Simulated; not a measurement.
# Run report: Al$_{4}$Cu$_{2}$Si, single-point calculation

Al$_{4}$Cu$_{2}$Si (slab, 7 atoms in the cell), computed with DFT PBE+D3(BJ), scalar-relativistic, plane waves, PAW, PAW set soft_1, no spin polarisation.

The structure derives from a Materials Project entry. Figures and captions count atoms from 1; the log counts them from 0 in places.

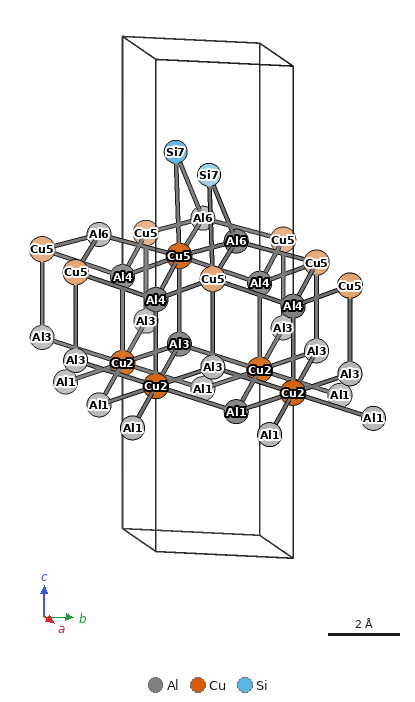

*The input geometry (ball-and-stick view of the cell of the calculation, with the vacuum cut short, seen slightly off an axis; neighbours outside the cell are drawn fainter; atoms are numbered from 1 in the order of the input). An atom can appear more than once, as a periodic image.*

## The input
```yaml
crystal:
  lattice:
    - [4.0349526503, 0.0, 0.0]
    - [2.0175432664, 3.4943328488, 0.0]
    - [0.0, 0.0, 21.8747112923]
  atoms:
    - { symbol: Al, position: [0.6666482332, 0.6666482332, 0.1828595562] }
    - { symbol: Cu, position: [0.9999778798, 0.9999778798, 0.2205115597] }
    - { symbol: Al, position: [0.3333075264, 0.3333075264, 0.2581635632] }
    - { symbol: Al, position: [0.9999799961, 0.9999799961, 0.3335902288] }
    - { symbol: Cu, position: [0.3333121117, 0.3333121117, 0.373490518] }
    - { symbol: Al, position: [0.6666444304, 0.6666444304, 0.4057064422] }
    - { symbol: Si, position: [1.222199986, 1.3333110971, 0.5062791981] }
basis:
  ecutwfc: 420
kpoints:
  mp_grid: { grid: [9, 9, 1] }
hamiltonian:
  xc: pbe
  pseudopotentials: { kind: paw, paw: { folder: soft_1 } }
  dispersion: d3bj
scf:
  occupations: { method: gaussian, width: 0.1 }
output:
  forces: true
  eigenvalues: true
  write_density: true
  write_potential: true
  elf: true
  volumetric_format: npy
efield:
  axis: 3
  dipole_correction: true
  ramp_width: 0.04
```

Run on 1 thread of Intel Xeon (Granite Rapids), 32 GiB of memory available, shared host.

Run as:
```bash
dft run input.yaml --threads 1 --pin off --max-ram 3072MiB --backend cpu --events-out ev --progress --plain --runs-dir out
```

## What the program printed
```
Engine: dft, x86_64-unknown-linux-gnu
Pseudopotentials: kind: paw
Pseudopotential: Al, paw, valence charge 3, recommended cutoff 420 eV (normal), [file]
Pseudopotential: Cu, paw, valence charge 19, recommended cutoff 420 eV (normal), [file]
Pseudopotential: Si, paw, valence charge 4, recommended cutoff 420 eV (normal), [file]
Functional definition: PBE
  parameter kappa = 0.804
  parameter beta = 0.06672455060314922
  exchange = pbe_x(kappa = kappa, mu = beta*pi^2/3)
  correlation = pbe_c(beta = beta)
Crystal: 7 atoms, lattice volume = 308.422 Å³
Basis set: ecut = 420 eV, 6049 PW (Γ), exchange–correlation on 54×54×300 points (8 copies of the dense FFT grid, shifted against one another)
Bands: 34, of which v1, the nominal top of the filled ones, is band 27 counted from 1 (26 counted from 0)
Symmetry: 1 space group operations
Space group: P1 (ITA 1), of the structure as read, at distance tolerance 3.4e-5 Å
k-points: 41 of 81 (time reversal used)
Non-local potential: Al, projectors of the file, l = 0: 2, l = 1: 2, l = 2: 1
Non-local potential: Cu, projectors of the file, l = 0: 3, l = 1: 2, l = 2: 3, l = 3: 1
Non-local potential: Si, projectors of the file, l = 0: 2, l = 1: 2, l = 2: 1
PAW form: soft (Blöchl's): semilocal exchange-correlation on the pseudo side does not see the compensation charge
PAW one-centre angular grid: Al, 110 points (default); XC on 64 Gauss nodes
PAW one-centre angular grid: Cu, 590 points (default); XC on 64 Gauss nodes
PAW one-centre angular grid: Si, 110 points (default); XC on 64 Gauss nodes
Initial density: superposition of atomic densities (neutral atoms: chi_scale 0, normalization atom)
Initial wavefunctions: pseudopotential atomic-orbital guess
Functional: x = pbe(κ = 0.804, μ = 0.2195149727645171), c = pbe(β = 0.06672455060314922)
SCF iter   1: F=—  HF=-16040.675720 eV  |F-HF|=—  |Δ(HF+E_count)|=         —  Δρ=1.38e-1  dr2=4.34e1  ethr=3.10e-3  p=0.000 e·Å  D=1.06e-6 V/Å  ΔV_dip=-0.00 eV  dr2_dipole=6.62e-1  V_vac-E_F(+/−)=5.90/5.90 eV  ⟨swp⟩=11.7  Hψ=8202  notcnv=0
efield: sawtooth ramp at fractional position 0.8246 (placed from the atoms, in the widest stretch of the axis that holds none; the zero of the levels goes with the place), width 0.0400; the density the first Hamiltonian is built on has a dipole p = 0.000 e·Å; the dipole correction subtracts the counter field D = 1.06e-6 V/Å, which shifts the + side's vacuum level by -0.00 eV against the − side's; the planar-averaged density in the ramp window peaks in size at 8.4e-6 e/Å³
preconditioner: auto → LDOS  [metal: Δε(μ)=0.016 eV  Ē_g=5.625 eV  σ=0.100 eV  W_gap=0.09  n_scr=56 (ndim 8)  ℏωp=13.0 eV  f_vac=0.505  D(μ)=4.09/eV (n_scr^D=10)  β→1.0]
SCF iter   2: F=—  HF=-16051.132133 eV  |F-HF|=—  |Δ(HF+E_count)|=    1.05e1  Δρ=1.74e-1  dr2=5.51e1  ethr=3.10e-3  p=-0.015 e·Å  D=-9.04e-3 V/Å  ΔV_dip=0.20 eV  dr2_dipole=3.09e0  V_vac-E_F(+/−)=4.18/3.98 eV  ⟨swp⟩=4.0  Hψ=5208  notcnv=0  defer=78
SCF iter   3: F=—  HF=-16037.152404 eV  |F-HF|=—  |Δ(HF+E_count)|=    1.40e1  Δρ=7.10e-2  dr2=8.39e0  ethr=3.10e-3  p=-0.020 e·Å  D=-1.18e-2 V/Å  ΔV_dip=0.26 eV  dr2_dipole=1.01e-1  V_vac-E_F(+/−)=4.90/4.65 eV  ⟨swp⟩=3.6  Hψ=3960  notcnv=0  defer=73
SCF iter   4: F=—  HF=-16035.724011 eV  |F-HF|=—  |Δ(HF+E_count)|=    1.43e0  Δρ=9.42e-3  dr2=3.88e-1  ethr=3.10e-3  p=-0.027 e·Å  D=-1.59e-2 V/Å  ΔV_dip=0.35 eV  dr2_dipole=5.43e-2  V_vac-E_F(+/−)=5.03/4.68 eV  ⟨swp⟩=2.1  Hψ=3008  notcnv=0  defer=76
SCF iter   5: F=—  HF=-16035.734170 eV  |F-HF|=—  |Δ(HF+E_count)|=   1.02e-2  Δρ=1.40e-2  dr2=3.94e-1  ethr=7.18e-4  p=-0.033 e·Å  D=-1.94e-2 V/Å  ΔV_dip=0.42 eV  dr2_dipole=2.58e-4  V_vac-E_F(+/−)=4.89/4.46 eV  ⟨swp⟩=2.0  Hψ=2957  notcnv=0  defer=77
SCF iter   6: F=—  HF=-16035.678709 eV  |F-HF|=—  |Δ(HF+E_count)|=   5.55e-2  Δρ=4.23e-3  dr2=3.13e-2  ethr=7.18e-4  p=-0.035 e·Å  D=-2.03e-2 V/Å  ΔV_dip=0.44 eV  dr2_dipole=9.79e-7  V_vac-E_F(+/−)=4.83/4.39 eV  ⟨swp⟩=2.0  Hψ=2158  notcnv=0  defer=77
SCF iter   7: F=—  HF=-16035.677030 eV  |F-HF|=—  |Δ(HF+E_count)|=   1.68e-3  Δρ=6.12e-4  dr2=1.28e-3  ethr=5.79e-5  p=-0.037 e·Å  D=-2.20e-2 V/Å  ΔV_dip=0.48 eV  dr2_dipole=7.65e-5  V_vac-E_F(+/−)=4.82/4.34 eV  ⟨swp⟩=2.7  Hψ=2680  notcnv=0  defer=73
SCF iter   8: F=—  HF=-16035.677094 eV  |F-HF|=—  |Δ(HF+E_count)|=   6.39e-5  Δρ=3.46e-4  dr2=3.31e-4  ethr=2.38e-6  p=-0.039 e·Å  D=-2.28e-2 V/Å  ΔV_dip=0.50 eV  dr2_dipole=1.10e-6  V_vac-E_F(+/−)=4.81/4.31 eV  ⟨swp⟩=2.0  Hψ=2051  notcnv=0  defer=73
SCF iter   9: F=—  HF=-16035.677063 eV  |F-HF|=—  |Δ(HF+E_count)|=   3.09e-5  Δρ=1.34e-4  dr2=3.69e-5  ethr=6.12e-7  p=-0.039 e·Å  D=-2.29e-2 V/Å  ΔV_dip=0.50 eV  dr2_dipole=4.67e-8  V_vac-E_F(+/−)=4.81/4.31 eV  ⟨swp⟩=2.0  Hψ=1828  notcnv=0  defer=73
SCF iter  10: F=—  HF=-16035.677056 eV  |F-HF|=—  |Δ(HF+E_count)|=   7.07e-6  Δρ=2.65e-5  dr2=1.62e-6  ethr=6.83e-8  p=-0.039 e·Å  D=-2.30e-2 V/Å  ΔV_dip=0.50 eV  dr2_dipole=2.48e-8  V_vac-E_F(+/−)=4.81/4.31 eV  ⟨swp⟩=2.0  Hψ=1959  notcnv=0  defer=73
SCF iter  11: F=—  HF=-16035.677056 eV  |F-HF|=—  |Δ(HF+E_count)|=   9.05e-8  Δρ=7.31e-6  dr2=1.52e-7  ethr=3.00e-9  p=-0.039 e·Å  D=-2.30e-2 V/Å  ΔV_dip=0.50 eV  dr2_dipole=4.62e-9  V_vac-E_F(+/−)=4.81/4.31 eV  ⟨swp⟩=2.0  Hψ=1994  notcnv=0  defer=73
SCF iter  12: F=-16035.677056 eV  HF=-16035.677056 eV  |F-HF|=6.41e-9  |Δ(HF+E_count)|=   5.33e-8  Δρ=1.01e-6  dr2=2.18e-9  ethr=1.85e-10  p=-0.039 e·Å  D=-2.30e-2 V/Å  ΔV_dip=0.50 eV  dr2_dipole=6.93e-12  V_vac-E_F(+/−)=4.81/4.31 eV  ⟨swp⟩=21.2  Hψ=11735  notcnv=0
SCF 1 converged in 12 iterations: F = -16035.677056 eV  dr2 = 2.18e-9
  greatest PAW one-centre occupation: 0.999 electrons in one spin orbital (limit 2), on the Cu atom at site 1 (counted from 0), in its partial waves of l = 0
```

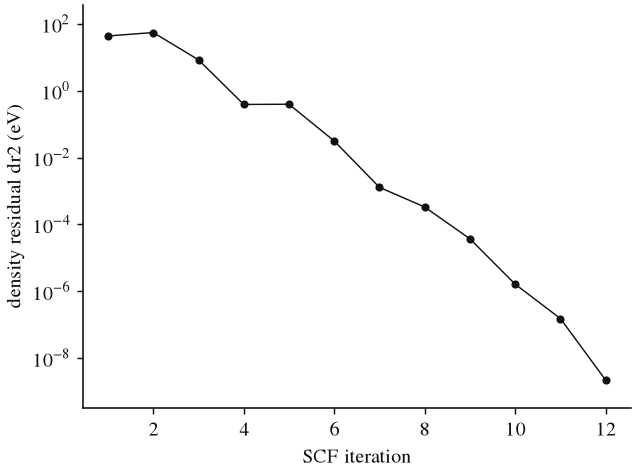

*Convergence of the self-consistent field: density residual dr2 against the SCF iteration.*

The residual falls almost steadily, with no more than small rises.

```
WARN: The output density's exchange-correlation potential varies sharply where the density is thin. Do not read a vacuum level from v_tot or v_xc, or from such a field of the output density. On a cell that repeats whose density bears no net charge and no dipole along the vacuum's axis use v_es (v_loc + v_h of the components); under efield.dipole_correction with no amplitude use v_es + v_field, which holds any external_charges[].barrier, or the levels of the report's work_function block, which leave it out; under a non-zero efield.amplitude the vacuum is tilted and has no level; on a cell that repeats and bears such a dipole with no correction it is tilted too, and efield.dipole_correction with no amplitude gives each side of its ramp a level where efield: is served; in a cell that repeats whose density bears a net charge (total_charge, or a fill off its count) it is curved and has none; of a slab under crystal.periodic whose density bears no net charge use v_es, which has a level on each side, short of where the two are joined; of another it falls or rises all the way out and has none; of a slab beside external_charges read slab_vacuum_level instead, which it has where they leave it neutral. The grid or the basis barely resolves most such structure, and the values can differ between equally converged runs; as a rule a tighter scf.convergence.dr2_threshold does not remove it. Where the density itself ripples (under the LDA too) a higher basis.ecutwfc lessens it. The files hold the spikes' plane waves up to the density's cutoff. Files: v_tot_of_output_density and the like, and their columns of v_z.tsv (output.write_potential); v_xc_of_output_density and the like, and their columns of v_comp_z.tsv (output.write_potential_components). Measured: with its Gaussian average of σ = 0.25 Å subtracted twice, the exchange-correlation potential is over 0.1 eV at 47 of the grid points where the equally averaged density (valence and model cores) is under 1e-3 e/Å³, and 0.222 eV at the most among them, at an averaged density of 2.5e-8 e/Å³. The input density's (outcome.potential() and, of a run that writes arrays, v_tot and v_xc) is over 0.1 eV, so measured, at 5 points of its own thin density, 0.112 eV at the most. See output.write_potential in the manual, Limitations
SCF converged after 12 iterations
Free energy (F): -16035.677056 eV
Harris-Foulkes:  -16035.677056 eV  (|F-HF|=6.41e-9)
Internal energy: -16035.659460 eV  (E = F + TS)
E sigma→0 (E₀):  -16035.668258 eV
Entropy (-TS):   -0.017596 eV (-2.514 meV/atom)
Fermi energy:    0.403225 eV
Dipole field:    D = -0.022973 V/Å  (p = -0.039157 e·Å, saw-weighted, corrected)
Work function:   Φ+ = 4.8098 eV   Φ− = 4.3072 eV
Levels:          The Fermi level and band energies are counted from a zero that moves with the ramp; work functions are not
--- Per-component energies (eV) ---
  E_band       = -1428.823536
  E_kinetic    = 647.453699
  E_local      = -43879.010808  (includes V_loc(G=0)·N_el)
  E_nonlocal   = 1825.181510
  E_hartree    = 20897.670752
  E_xc         = -341.456648
  E_vxc        = -337.288266  (∫ρ·V_xc dr)
  E_paw        = -6007.825514  (= ΣΔE_a)
  E_vpaw       = -1479.615867  (= ΣTr[D̂ρ^β])
  E_aug_tail   = 0.001954  (compensation charges beyond the density's cutoff)
  E_efield     = 0.000450  (sawtooth field / dipole correction)
  E_vefield    = -0.880862  (∫n·V_field dr)
  E_ewald      = 10824.310330
  E_disp       = -1.985186  (pairwise vdW)
  E_smearing   = -0.017596  (= −TS)
  E_closure    = -0.000000  (closes the sum)
  Σ components = -16035.677056   (vs F -16035.677056, Δ=0.00e0)
--- Forces (eV/Å), atoms counted from 1 ---
  atom   1  Al    -0.01331512     0.00623617     0.23499730
  atom   2  Cu    -0.02574619    -0.00527392    -0.31509400
  atom   3  Al     0.00245427     0.00308767     0.15854122
  atom   4  Al    -0.04018705    -0.01718476    -0.14182907
  atom   5  Cu    -0.10058185    -0.01151479     0.47746551
  atom   6  Al     0.02625199     0.01831570     1.20358337
  atom   7  Si     0.15111937     0.00633462    -1.61765147
  max |Σ_I F_I| component: 1.29e-5 eV/Å
--- Band table (eV; the first three rows and the last of 41) ---
  k-point 0: bands = ["-113.2035", "-113.1207", "-70.5896", "-70.5857", "-70.5011", "-70.4979", "-70.4810", "-70.4101", "-9.2908", "-7.9832", "-6.6537", "-4.4905", "-3.8992", "-3.8929", "-3.7812", "-3.7805", "-3.2885", "-3.2809", "-3.2488", "-3.1860", "-3.1839", "-2.9141", "-0.9654", "1.4759", "1.6879", "1.7914", "2.3482", "2.6635", "3.0790", "3.2516", "3.5899", "4.0612", "4.1223", "4.1905"]
  k-point 1: bands = ["-113.2035", "-113.1207", "-70.5896", "-70.5857", "-70.5011", "-70.4979", "-70.4810", "-70.4101", "-9.1423", "-7.8415", "-6.5430", "-4.4502", "-3.9503", "-3.8619", "-3.8109", "-3.7432", "-3.3452", "-3.2956", "-3.2580", "-3.1826", "-3.1722", "-2.7866", "-0.8699", "0.4012", "1.0609", "1.4183", "1.7282", "2.2237", "2.5231", "2.8680", "3.1327", "3.8145", "4.1515", "4.3575"]
  k-point 2: bands = ["-113.2035", "-113.1207", "-70.5896", "-70.5857", "-70.5011", "-70.4979", "-70.4810", "-70.4101", "-8.7007", "-7.4268", "-6.2249", "-4.3910", "-4.1238", "-3.8562", "-3.7724", "-3.6420", "-3.4614", "-3.3142", "-3.2904", "-3.1747", "-3.1429", "-2.4928", "-1.4013", "-0.6277", "-0.1612", "0.2557", "0.9299", "1.4835", "1.9878", "2.2121", "2.5347", "3.8590", "4.0069", "4.5233"]
  k-point 40: bands = ["-113.2035", "-113.1207", "-70.5896", "-70.5858", "-70.5011", "-70.4980", "-70.4810", "-70.4101", "-6.6126", "-6.0314", "-5.8144", "-4.9925", "-4.7751", "-3.9661", "-3.6565", "-3.6412", "-3.4161", "-3.3699", "-3.3004", "-3.2715", "-3.1973", "-3.1285", "-3.0005", "-1.7722", "-1.3139", "-0.7868", "-0.5223", "0.1306", "1.3650", "1.6669", "2.3218", "3.0840", "3.8525", "4.1586"]
```

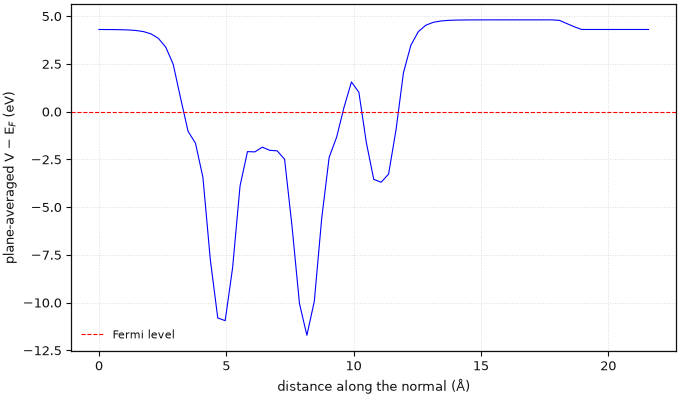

*Plane average of the electrostatic potential energy of an electron across the cell, from the Fermi level.*

The vacuum level lies 4.81 eV above the Fermi level on the upper side and 4.31 eV on the lower.

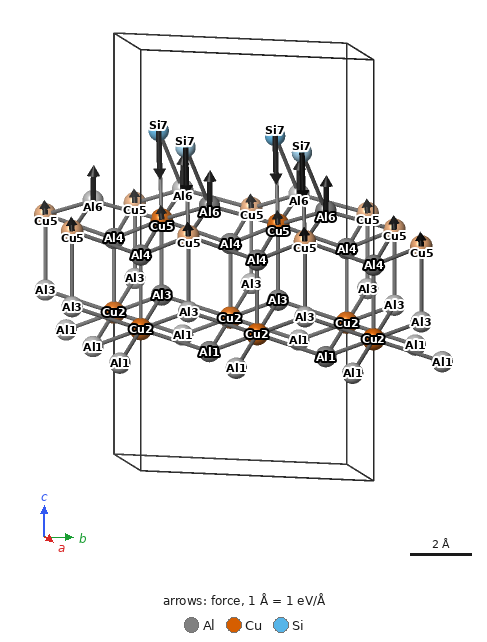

*Forces on the atoms as black arrows (ball-and-stick view of the 1 × 2 repeat of the cell, with the vacuum cut short, seen slightly off an axis; neighbours outside the cell are drawn fainter; atoms are numbered from 1 in the order of the input).*

The largest act on Si7 (1.62 eV/Å); Al6 (1.20 eV/Å); Cu5 (0.49 eV/Å). The geometry is not a stationary point of this energy.

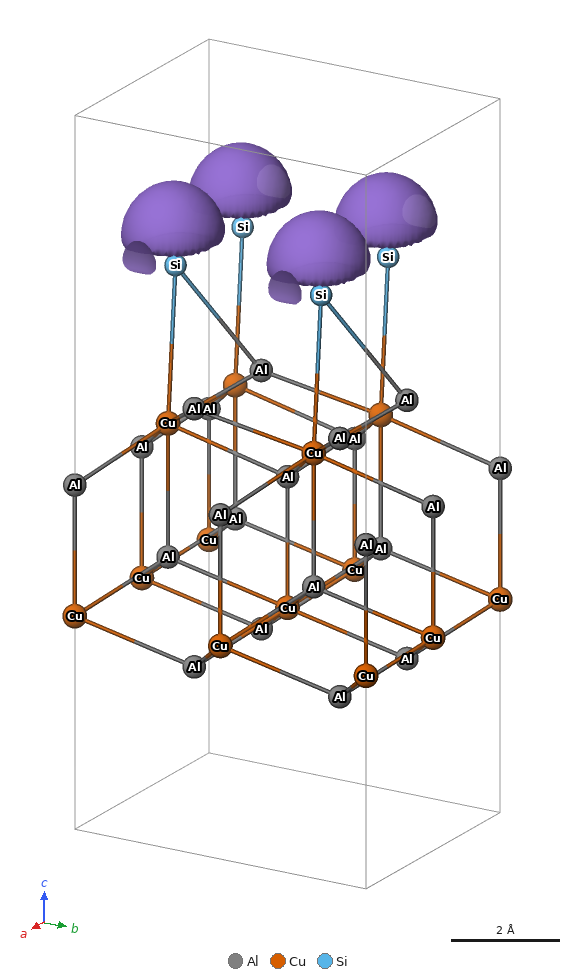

*Isosurface of the electron localisation function at 0.9 (purple), seen slightly off an axis. Core shells and regions of very low density are left out. Sticks mark near contacts.*

Along the contacts the grid gives the following. Al–Cu (2.43 Å): the ELF peaks at about 0.70 between the atoms. Cu–Si (2.94 Å): the ELF is about 0.50 at the midpoint. In a PAW calculation such maps are meaningful between the atoms, not at the nuclei.

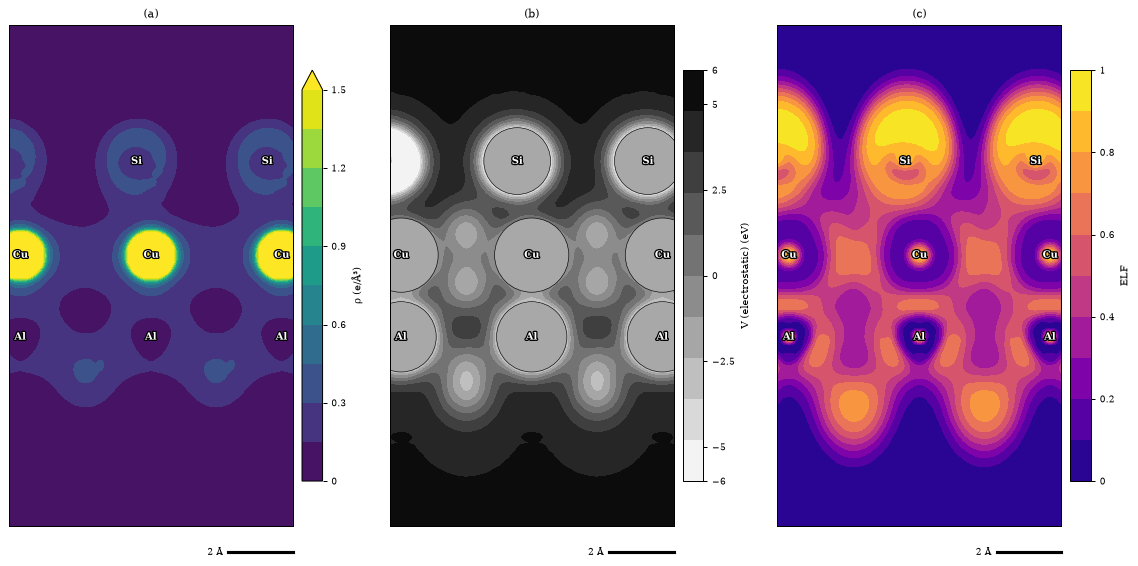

*(a) valence electron density; (b) electrostatic potential energy of an electron; (c) ELF on the (010) plane of the calculation cell, a cut from vacuum to vacuum. Grey discs, where drawn, cover atomic cores.*

The section cuts through Al, Cu and Si sites. Cu–Si (2.94 Å): ρ is about 0.21 e/Å³ halfway; the ELF is about 0.50 at the midpoint. The density dies away to nearly zero in the vacuum. The strong features right at Cu lie inside the PAW spheres (semicore, d or f shells) and say nothing about bonding.

## Results in brief

| quantity | value |
| --- | --- |
| outcome | converged |
| electrons treated | 54 |
| free energy | −16035.6771 eV |
| work function, top face | 4.81 eV |
| work function, bottom face | 4.31 eV |
| Fermi energy | 0.403 eV |
| gap on the k-point mesh | none (metallic) |
| work function (upper face) | 4.81 eV |
| largest force (length of the vector) | 1.625 eV/Å |
| wall time | 31 s |
| peak memory | 0.69 GiB |

The program warns: the exchange-correlation potential is rough where the density is thin.
